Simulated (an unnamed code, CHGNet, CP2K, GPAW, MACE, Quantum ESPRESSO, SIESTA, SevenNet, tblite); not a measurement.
# P6_3/mmc (COD entry) Sr2MgAl3, size series (48 atoms) in CP2K

Wanted: CP2K inputs and outputs for P6_3/mmc (COD entry) Sr2MgAl3, size series (48 atoms), checked against a plane-wave reference.

Program: CP2K 2026.2. Level of theory: the method is named at each step. Results are calculated unless marked as measured.

### Step 1. Set-up

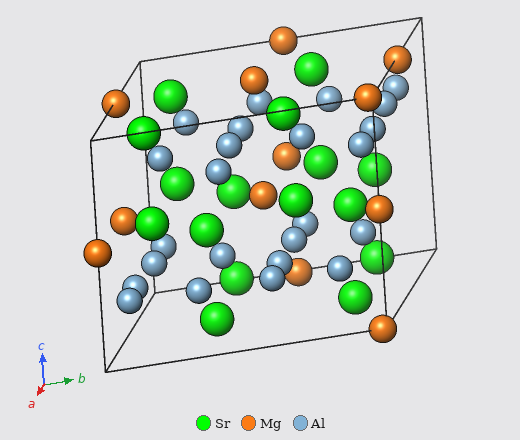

Start, viewed slightly off an axis; strontium green, magnesium orange, aluminium light blue. Some periodic images of atoms are drawn too.

The cell holds 48 atoms: 16 Sr, 8 Mg and 24 Al. Cell: a = 12.740 Å, b = 12.740 Å, c = 10.140 Å, α = 90.0°, β = 90.0°, γ = 120.0°. It derives from Sr2MgAl3 (P6_3/mmc (measured, COD)), repeated 2×2×1. P6_3/mmc (COD entry) Sr2MgAl3 (cell 6.37, 6.37, 10.14, 90, 90, 120), 2 x 2 x 1 conventional cells; every coordinate displaced by a Gaussian of 0.08 Å. Then every atom was moved at random, 0.05 Å r.m.s. a Cartesian component.

The yardstick, on the same geometry:

| Property | Result |
| --- | --- |
| method | Kohn-Sham DFT, PBE, PAW, plane waves (unnamed code); cutoff 420 eV, Γ point, fermi-dirac smearing of 0.05 eV; PAW set soft_2 |
| r.m.s. force component | 0.2045 eV/Å |
| longest force | 0.65 eV/Å |
| pressure | -4.074 GPa |
| SCF cycles | 9 |
| time | 6 s on 8 threads of Arm Neoverse V1, shared host |
| CPU time | 42 s |

### Step 2. PBE, DZVP-MOLOPT-SR, 1200/60 Ry, diagonalisation

Method: Kohn-Sham DFT, PBE, GTH-PBE pseudopotentials, Gaussian and plane waves, DZVP-MOLOPT-SR-GTH, diagonalisation.

Contents of input.inp:

```
&GLOBAL
  PROJECT cell
  RUN_TYPE ENERGY_FORCE
  PRINT_LEVEL LOW
&END GLOBAL
&FORCE_EVAL
  METHOD QS
  STRESS_TENSOR ANALYTICAL
  &DFT
    BASIS_SET_FILE_NAME BASIS_MOLOPT
    POTENTIAL_FILE_NAME GTH_POTENTIALS
    &MGRID
      CUTOFF 1200
      REL_CUTOFF 60
      NGRIDS 5
    &END MGRID
    &QS
      EPS_DEFAULT 1.0E-12
    &END QS
    &SCF
      SCF_GUESS ATOMIC
      EPS_SCF 5.0E-06
      MAX_SCF 200
      ADDED_MOS 27
      &DIAGONALIZATION
        ALGORITHM STANDARD
      &END DIAGONALIZATION
      &SMEAR ON
        METHOD FERMI_DIRAC
        ELECTRONIC_TEMPERATURE [K] 580
      &END SMEAR
      &MIXING
        METHOD BROYDEN_MIXING
        ALPHA 0.15
        NBROYDEN 12
      &END MIXING
      &PRINT
        &RESTART OFF
        &END RESTART
      &END PRINT
    &END SCF
    &XC
      &XC_FUNCTIONAL PBE
      &END XC_FUNCTIONAL
    &END XC
    &PRINT
      &MULLIKEN ON
      &END MULLIKEN
      &HIRSHFELD ON
        SHAPE_FUNCTION DENSITY
      &END HIRSHFELD
      &MO ON
        EIGENVALUES T
        OCCUPATION_NUMBERS T
        MO_INDEX_RANGE 145 168
        &EACH
          QS_SCF 0
        &END EACH
        ADD_LAST NUMERIC
      &END MO
    &END PRINT
  &END DFT
  &SUBSYS
    &CELL
      A 12.73980 0.00000 0.00000
      B -6.36990 11.03299 0.00000
      C 0.00000 0.00000 10.14000
    &END CELL
    &COORD
      SCALED
      Sr 0.15814 0.32096 0.05614
      Sr 0.33857 0.16790 0.55574
      Sr 0.33623 0.16397 0.93315
      Sr 0.17735 0.33430 0.43491
      Mg 0.98718 0.98241 0.99620
      Mg 0.99618 0.99893 0.51338
      Al 0.42047 0.32677 0.24321
      Al 0.15617 0.07101 0.24075
      Al 0.41147 0.08304 0.25327
      Al 0.08140 0.16337 0.73382
      Al 0.32377 0.40009 0.74597
      Al 0.07739 0.42627 0.77064
      Sr 0.16329 0.82030 0.05371
      Sr 0.33974 0.67770 0.55248
      Sr 0.33710 0.66565 0.95561
      Sr 0.17096 0.83408 0.43269
      Mg 0.01665 0.51217 0.99894
      Mg 0.01496 0.49677 0.50169
      Al 0.42605 0.82713 0.25080
      Al 0.16089 0.57499 0.24506
      Al 0.41815 0.58169 0.26356
      Al 0.08887 0.67353 0.74091
      Al 0.32608 0.91165 0.75627
      Al 0.09125 0.91069 0.74522
      Sr 0.67907 0.34277 0.05470
      Sr 0.83186 0.16500 0.55328
      Sr 0.82870 0.15578 0.94475
      Sr 0.66431 0.32354 0.43813
      Mg 0.50565 0.00284 0.99084
      Mg 0.50872 0.00624 0.48408
      Al 0.90125 0.32779 0.25686
      Al 0.67170 0.06110 0.24138
      Al 0.91452 0.08483 0.26375
      Al 0.58630 0.16097 0.75168
      Al 0.82835 0.40995 0.73050
      Al 0.58360 0.40635 0.76106
      Sr 0.67043 0.83223 0.05264
      Sr 0.82120 0.67403 0.55360
      Sr 0.83554 0.65224 0.93776
      Sr 0.66615 0.83569 0.45065
      Mg 0.49253 0.49142 0.99429
      Mg 0.49330 0.49768 0.49678
      Al 0.92931 0.83400 0.26554
      Al 0.66853 0.57349 0.24851
      Al 0.91141 0.59075 0.26363
      Al 0.59761 0.66693 0.75474
      Al 0.82516 0.91628 0.74972
      Al 0.58421 0.91468 0.73541
    &END COORD
    &KIND Sr
      BASIS_SET DZVP-MOLOPT-SR-GTH-q10
      POTENTIAL GTH-PBE-q10
    &END KIND
    &KIND Mg
      BASIS_SET DZVP-MOLOPT-SR-GTH-q10
      POTENTIAL GTH-PBE-q10
    &END KIND
    &KIND Al
      BASIS_SET DZVP-MOLOPT-SR-GTH-q3
      POTENTIAL GTH-PBE-q3
    &END KIND
  &END SUBSYS
  &PRINT
    &FORCES ON
    &END FORCES
    &STRESS_TENSOR ON
    &END STRESS_TENSOR
  &END PRINT
&END FORCE_EVAL
```

Run with:

```
$ OMP_NUM_THREADS=2 cp2k.psmp -i input.inp > output.txt
```

Numbers of over 12 decimals in the logs are rounded to 6 here.

Log:

```text
CP2K| version string:                                       CP2K version 2026.2
 CP2K| Input file name                                                 input.inp
 GLOBAL| Basis set file name                                        BASIS_MOLOPT
 GLOBAL| Potential file name                                      GTH_POTENTIALS
 GLOBAL| Run type                                                   ENERGY_FORCE
 GLOBAL| Total number of message passing processes                             1
 GLOBAL| Number of threads for this process                                    2
 TOTAL NUMBERS AND MAXIMUM NUMBERS
  Total number of            - Atomic kinds:                                   3
                             - Atoms:                                         48
                             - Shell sets:                                    48
                             - Shells:                                       256
                             - Primitive Cartesian functions:                248
                             - Cartesian basis functions:                    648
                             - Spherical basis functions:                    608
  Maximum angular momentum of- Orbital basis functions:                        2
                             - Local part of the GTH pseudopotential:          2
                             - Non-local part of the GTH pseudopotential:      3
 SCF PARAMETERS         Density guess:                                    ATOMIC
                        max_scf:                                             200
                        eps_scf:                                        5.00E-06
                        added MOs                                        27    0
                        Mixing method:                            BROYDEN_MIXING
                                                charge density mixing in g-space
                        Smear method:                                FERMI_DIRAC
                        Electronic temperature [K]:                        580.0
                        Electronic temperature [a.u.]:                  1.84E-03
                        Accuracy threshold:                             1.00E-10
 Extrapolation method: initial_guess
 Number of electrons:                                                        312
 Number of occupied orbitals:                                                156
 Number of molecular orbitals:                                               183
 Number of orbital functions:                                                608
 Number of independent orbital functions:                                    608
 SCF WAVEFUNCTION OPTIMIZATION
  Step     Update method      Convergence         Total energy    Change
 *** the last MO => Add more MOs for proper smearing.                   ***
     1 NoMix/Diag. 0.15E+00     1.78780273     -1051.7267682233 -1.05E+03
 *** the last MO => Add more MOs for proper smearing.                   ***
     2 Broy./Diag. 0.15E+00     0.10827441     -1049.1786569889  2.55E+00
 *** the last MO => Add more MOs for proper smearing.                   ***
     3 Broy./Diag. 0.15E+00     0.24087481     -1048.3444970776  8.34E-01
     4 Broy./Diag. 0.15E+00     0.07424799     -1047.7367758180  6.08E-01
[...]
*** the last MO => Add more MOs for proper smearing.                   ***
    15 Broy./Diag. 0.15E+00     0.00002378     -1047.6713444865 -2.31E-04
 *** the last MO => Add more MOs for proper smearing.                   ***
    16 Broy./Diag. 0.15E+00     0.00000257     -1047.6714567035 -1.12E-04
  *** SCF run converged in    16 steps ***
  Electronic density on regular grids:       -311.9999999984        0.0000000016
  Core density on regular grids:              311.9999999996       -0.0000000004
  Total charge density on r-space grids:        0.0000000012
  Total charge density g-space grids:           0.0000000012
  Overlap energy of the core charge distribution:               0.000000
  Self energy of the core charge distribution:              -2246.495114
  Core Hamiltonian energy:                                    577.032165
  Hartree energy:                                             777.895314
  Exchange-correlation energy:                               -156.090651
  Electronic entropic energy:                                  -0.013170
  Fermi energy:                                                 0.191992
  Total energy:                                             -1047.671457
  Total energy (extrapolated to T->0):                      -1047.664872
 MO| EIGENVALUES AND OCCUPATION NUMBERS
 MO|
 MO|  Index      Eigenvalue [a.u.]        Eigenvalue [eV]             Occupation
 MO|    145               0.151662               4.126937               2.000000
 MO|    146               0.153431               4.175062               2.000000
 MO|    147               0.155279               4.225351               2.000000
[...]
MO|    167               0.210741               5.734542               0.000074
 MO|    168               0.213668               5.814214               0.000015
 MO| Sum:                                                             312.000000
 MO| E(Fermi):            0.191992 a.u.          5.224372 eV
 !-----------------------------------------------------------------------------!
                     Mulliken Population Analysis
 #  Atom  Element  Kind  Atomic population                           Net charge
       1     Sr       1          9.592079                              0.407921
       2     Sr       1          9.614274                              0.385726
       3     Sr       1          9.586001                              0.413999
[...]
47     Al       3          3.337282                             -0.337282
      48     Al       3          3.326164                             -0.326164
 # Total charge                            312.000000                 -0.000000
 !-----------------------------------------------------------------------------!
 !-----------------------------------------------------------------------------!
                           Hirshfeld Charges
  #Atom  Element  Kind  Ref Charge     Population                    Net charge
      1       Sr     1      10.000          9.913                         0.087
      2       Sr     1      10.000          9.919                         0.081
      3       Sr     1      10.000          9.924                         0.076
[...]
47       Al     3       3.000          3.085                        -0.085
     48       Al     3       3.000          3.085                        -0.085
  Total Charge                                                            0.000
 !-----------------------------------------------------------------------------!
 ENERGY| Total FORCE_EVAL ( QS ) energy [hartree]          -1047.671449
 FORCES| Atomic forces [hartree/bohr]
 FORCES|   Atom     x               y               z               |f|
 FORCES|      1  1.67406845E-03  1.03626987E-03  3.32475836E-03   3.86398480E-03
 FORCES|      2 -1.23046960E-03 -2.86746961E-03  4.70136045E-03   5.64262594E-03
 FORCES|      3 -1.69185405E-03 -2.87230595E-03  5.42273279E-05   3.33398443E-03
[...]
FORCES|     47  2.52410962E-03 -7.16011071E-04  3.35638875E-03   4.26018153E-03
 FORCES|     48 -1.02767299E-03  2.77945936E-03  4.22467761E-03   5.16036888E-03
 FORCES| Sum    -8.37750669E-03  3.64020452E-03  5.46266618E-03
 FORCES| Total atomic force                                       1.06430460E-02
 STRESS| Analytical stress tensor [bar]
 STRESS|                        x                   y                   z
 STRESS|      x       -5.75315930318E+04  -6.08000884553E+02  -5.82774247472E+02
 STRESS|      y       -6.08000884553E+02  -5.86826925095E+04  -5.76302907691E+02
 STRESS|      z       -5.82774247472E+02  -5.76302907691E+02   4.65793957416E+03
 STRESS| 1/3 Trace                                            -3.71854486557E+04
```

Banners, paths, timers and routine set-up lines are dropped from the logs unmarked, and long logs keep their key lines alone; longer cuts are marked.

Compared with the plane-wave run:

```yaml
r_m_s_force_component: 0.2538 eV/Å
r_m_s_difference_of_force_components: 133.2 meV/Å
longest_difference_of_force_vectors: 719.2 meV/Å
force_difference_over_r_m_s_force: 65.13 %
slope_of_forces_against_the_reference_s: 1.058
correlation_of_force_components: 0.8524
pressure: -3.719 GPa
pressure_difference: 0.3559 GPa
```

This run lies far from the reference in forces at the same functional.

Length of the force difference by element (eV/Å):

| element | atoms | mean | most |
| --- | --- | --- | --- |
| Al | 24 | 0.017 | 0.029 |
| Mg | 8 | 0.55 | 0.72 |
| Sr | 16 | 0.049 | 0.065 |

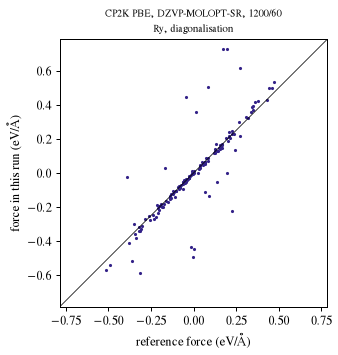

Force components against those of the reference; the line marks equality.

Local excerpt of 13 atoms (numbers count through the whole input) about Mg17, which bears the longest force; x, y, z are measured from there.

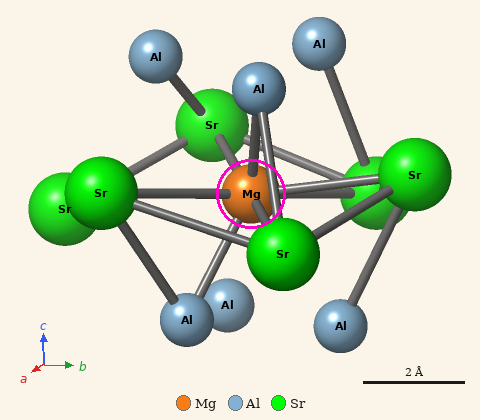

The atoms of the table, within 4.0 Å (arrows a, b, c point along x, y, z); some may hide others; the central atom is ringed.

| atom | x | y | z | distance (Å) | bonds | Hirshfeld charge (e) | Fx | Fy | Fz (eV/Å) |
| --- | --- | --- | --- | --- | --- | --- | --- | --- | --- |
| Mg17 | 0.00 | 0.00 | 0.00 | 0.00 | 12 | 0.07 | -0.59 | -0.52 | 0.73 |
| Al12 | 1.32 | -0.95 | -2.31 | 2.83 | 12 | -0.08 | 0.07 | -0.19 | -0.36 |
| Al20 | 1.44 | 0.69 | 2.50 | 2.96 | 12 | -0.08 | 0.00 | 0.00 | 0.16 |
| Al22 | -0.11 | 1.78 | -2.62 | 3.17 | 12 | -0.08 | 0.05 | -0.25 | -0.06 |
| Al31 | -0.30 | -2.03 | 2.62 | 3.33 | 12 | -0.08 | 0.43 | 0.13 | -0.15 |
| Al45 | -1.84 | 0.87 | 2.68 | 3.37 | 12 | -0.07 | 0.23 | -0.14 | -0.21 |
| Al35 | -1.75 | -1.13 | -2.72 | 3.43 | 12 | -0.07 | 0.21 | 0.15 | 0.20 |
| Sr13 | -0.09 | 3.40 | 0.56 | 3.45 | 16 | 0.07 | -0.04 | 0.37 | 0.38 |
| Sr15 | 3.10 | 1.69 | -0.44 | 3.56 | 16 | 0.09 | 0.06 | -0.07 | -0.54 |
| Sr39 | -3.20 | 1.55 | -0.62 | 3.61 | 16 | 0.08 | -0.25 | 0.36 | -0.27 |
| Sr1 | 3.02 | -2.11 | 0.58 | 3.73 | 16 | 0.09 | 0.09 | 0.05 | 0.17 |
| Sr25 | -3.22 | -1.87 | 0.57 | 3.77 | 16 | 0.08 | -0.02 | -0.41 | 0.39 |
| Sr27 | -0.12 | -3.93 | -0.55 | 3.97 | 16 | 0.08 | 0.04 | 0.25 | -0.38 |

Forces lie 65 % from the reference's.

The difference per atom is largest on Mg (0.55 eV/Å on average, against 0.049 on Sr). The forces add up to 0.55 eV/Å instead of zero, usually a sign of too coarse a grid.

### Step 3. PBE, SZV-MOLOPT-SR, 1200/60 Ry, diagonalisation

Method: Kohn-Sham DFT, PBE, GTH-PBE pseudopotentials, Gaussian and plane waves, SZV-MOLOPT-SR-GTH, diagonalisation.

input.inp: that of step 2 with these lines changed.

```diff
@@ -23,3 +23,3 @@
       MAX_SCF 200
-      ADDED_MOS 27
+      ADDED_MOS 24
       &DIAGONALIZATION
@@ -68,8 +68,8 @@
     &END CELL
-    &COORD
-      SCALED
-[... 48 atom lines left out: the same atoms as in the first run ...]
-    &END COORD
+    &TOPOLOGY
+      COORD_FILE_NAME structure.xyz
+      COORD_FILE_FORMAT XYZ
+    &END TOPOLOGY
     &KIND Sr
-      BASIS_SET DZVP-MOLOPT-SR-GTH-q10
+      BASIS_SET SZV-MOLOPT-SR-GTH-q10
       POTENTIAL GTH-PBE-q10
@@ -77,3 +77,3 @@
     &KIND Mg
-      BASIS_SET DZVP-MOLOPT-SR-GTH-q10
+      BASIS_SET SZV-MOLOPT-SR-GTH-q10
       POTENTIAL GTH-PBE-q10
@@ -81,3 +81,3 @@
     &KIND Al
-      BASIS_SET DZVP-MOLOPT-SR-GTH-q3
+      BASIS_SET SZV-MOLOPT-SR-GTH-q3
       POTENTIAL GTH-PBE-q3
```

Contents of structure.xyz:

```xyz
48

Sr -0.02981 3.54115 0.56926
Sr 3.24381 1.85244 5.63520
Sr 3.23903 1.80908 9.46214
Sr 0.12995 3.68833 4.40999
Mg 6.31862 10.83892 10.10147
Mg 6.32805 11.02118 5.20567
Al 3.27521 3.60525 2.46615
Al 1.53725 0.78345 2.44121
Al 4.71309 0.91618 2.56816
Al -0.00363 1.80246 7.44093
Al 1.57623 4.41419 7.56414
Al -1.72936 4.70303 7.81429
Sr -3.14495 9.05036 0.54462
Sr 0.01134 7.47706 5.60215
Sr 0.05446 7.34411 9.68989
Sr -3.13501 9.20240 4.38748
Mg -3.05035 5.65077 10.12925
Mg -2.97379 5.48086 5.08714
Al 0.15906 9.12572 2.54311
Al -1.61292 6.34386 2.48491
[... 24 atom lines left out ...]
Al 7.84816 6.51774 2.67321
Al 3.36515 7.35823 7.65306
Al 4.67576 10.10931 7.60216
Al 1.61630 10.09166 7.45706
```

Run with:

```
$ OMP_NUM_THREADS=1 cp2k.psmp -i input.inp > output.txt
```

Log:

```text
CP2K| version string:                                       CP2K version 2026.2
 CP2K| Input file name                                                 input.inp
 GLOBAL| Basis set file name                                        BASIS_MOLOPT
 GLOBAL| Potential file name                                      GTH_POTENTIALS
 GLOBAL| Run type                                                   ENERGY_FORCE
 GLOBAL| Total number of message passing processes                             1
 GLOBAL| Number of threads for this process                                    1
[... lines left out ...]
                        Smear method:                                FERMI_DIRAC
[... lines left out ...]
 Number of electrons:                                                        312
[... lines left out ...]
  Step     Update method    Convergence         Total energy    Change
[... lines left out ...]
  *** SCF run converged in    18 steps ***
[... lines left out ...]
  Fermi energy:                                                 0.288841
  Total energy:                                             -1043.632552
  Total energy (extrapolated to T->0):                      -1043.628635
[... lines left out ...]
 MO| E(Fermi):            0.288841 a.u.          7.859751 eV
[... lines left out ...]
     48       Al     3       3.000          3.326                        -0.326
  Total Charge                                                            0.000
 !-----------------------------------------------------------------------------!
 ENERGY| Total FORCE_EVAL ( QS ) energy [hartree]          -1043.632565
 FORCES| Atomic forces [hartree/bohr]
 FORCES|   Atom     x               y               z               |f|
 FORCES|      1 -1.07215802E-04  1.32483294E-03 -1.04511121E-03   1.69083855E-03
 FORCES|      2 -2.66521961E-03 -2.71146130E-03 -6.07476244E-04   3.85025263E-03
 FORCES|      3 -5.37109841E-03 -2.72173824E-03  7.86351017E-03   9.90410770E-03
[...]
FORCES|     47  1.08772765E-02  8.97867899E-03  7.48372055E-03   1.59667747E-02
 FORCES|     48 -1.24292789E-02  6.12243779E-03 -2.51529315E-03   1.40818293E-02
 FORCES| Sum    -8.63985200E-03  4.34440007E-03  6.10421080E-03
 FORCES| Total atomic force                                       1.14360065E-02
 STRESS| Analytical stress tensor [bar]
 STRESS|                        x                   y                   z
 STRESS|      x        2.16885854858E+04  -1.72112313769E+03  -2.71136593914E+02
 STRESS|      y       -1.72112313769E+03   1.91012777057E+04  -5.34666480494E+02
 STRESS|      z       -2.71136593914E+02  -5.34666480494E+02   7.11625039544E+04
 STRESS| 1/3 Trace                                             3.73174557153E+04
```

Numbers from this run, and their distance from the reference:

```
r.m.s. force component                  : 0.3684 eV/Å
r.m.s. difference of force components   : 294.8 meV/Å
longest difference of force vectors     : 853.6 meV/Å
force difference over r.m.s. force      : 144.1 %
slope of forces against the reference's : 1.084
correlation of force components         : 0.6017
pressure                                : 3.732 GPa
pressure difference                     : 7.806 GPa
```

This is a coarse setting, run to see what it loses.

Against the first run (65 %), the force difference from the reference is 144 %, with 216 basis functions against 608: the smaller basis costs accuracy.

The forces add up to 0.59 eV/Å instead of zero, usually a sign of too coarse a grid.

(Part 1 of 4 ends here.)

[Also dropped from logs without a mark: logging warnings of Python, and SIESTA's first energy breakdown and zero terms.]

[Logs are printed without paths, hosts, clocks, repeated set-up lines and the standing remarks that a program may print on its own settings, such as how far it seeks lower states.]

[Hosts, paths, dates, database ids (printed as entryN), source tags and the programs' standing remarks are cut or masked in the printed files.]

[This study's Quantum ESPRESSO runs used version 7.5.]
